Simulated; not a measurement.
# Monolayer 1T-TaSe₂: bands and energy distribution curves

A single sheet of 1T-TaSe₂, cut from the crystal (space group R3m), with relaxed atoms (a = 3.493 Å in the plane). On the left, the states along lines of the zone; on the right, cuts at fixed wave vector, each scaled to its own maximum. Taken from a PBEsol calculation by the program (a plane-wave cutoff of 420 eV and 12 × 12 × 1 k-points). Zero is the Fermi level.

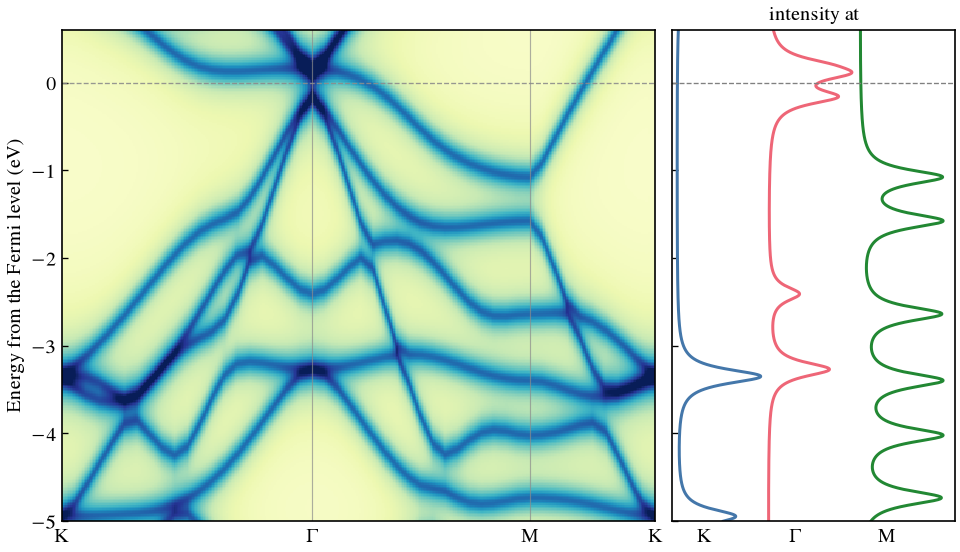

Bands cross the Fermi level on this path, so the sheet is a metal in this calculation. The curve at M has its uppermost filled peaks at −1.08, −1.58, −2.64 and −3.40 eV.

For this picture levels are drawn 200 meV wide (full width at half height), and joined by number between the computed points, so a crossing can look like a narrow gap; dark means much weight. Kohn–Sham levels stand in for the energies that photoemission would measure, and matrix elements, which fade or hide some bands in a real spectrum, are left out. Photoemission itself sees only the part below zero. The real material distorts into a charge-density wave below some temperature, which this small cell can't hold. The run has no spin–orbit coupling, which matters for Ta.

Run time: 11 s on 4 threads of Arm Neoverse V1, shared host (SCF, states at listed k-points, fields at the nuclei and DOS, PBEsol, spin-polarised, TaSe2, 3 atoms, k-mesh 12×12×1, cutoff 420 eV).
